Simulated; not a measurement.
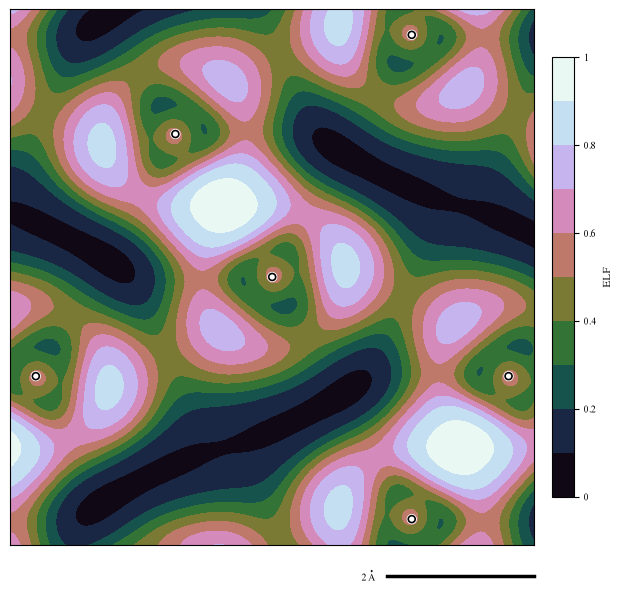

Si. ELF on the (100) plane of the conventional cell. Circles mark the nuclei in the plane (Si).

Space group Ibca; not relaxed (largest force 0.4 eV/Å); computed pressure about 8 GPa in this cell; PAW files of the earlier set (soft_1).

Computed with DFT PBEsol, scalar-relativistic, plane waves, PAW.

In a PAW calculation such maps are meaningful between the atoms, not at the nuclei.

```
CELL_PARAMETERS angstrom
6.40397 0.00000 0.00000
0.00000 6.40397 0.00000
0.00000 0.00000 6.56022
ATOMIC_POSITIONS crystal
Si 0.10240 0.10240 0.10240
Si 0.60240 0.60240 0.60240
Si 0.89760 0.39760 0.10240
Si 0.39760 0.89760 0.60240
Si 0.10240 0.89760 0.39760
Si 0.60240 0.39760 0.89760
Si 0.39760 0.10240 0.89760
Si 0.89760 0.60240 0.39760
Si 0.39760 0.39760 0.39760
Si 0.89760 0.89760 0.89760
Si 0.60240 0.10240 0.39760
Si 0.10240 0.60240 0.89760
Si 0.39760 0.60240 0.10240
Si 0.89760 0.10240 0.60240
Si 0.10240 0.39760 0.60240
Si 0.60240 0.89760 0.10240
```

Question: What do the fields say about this system?

Answer: The section cuts through Si sites. Si–Si (2.34 Å): the ELF peaks at about 0.95 between the atoms.

Cost: the PBEsol single point behind this (8 atoms in its input) took 3.5 s of wall time on 4 threads of AMD EPYC 9R45 (Zen 5), with a peak memory of 0.74 GiB. Launch command: `dft run input.yaml --threads 4 --pin off --max-ram 8192MiB --backend cpu --events-out ev --progress --plain --runs-dir out`. The host was shared, so the time is rough. The program was a development build.
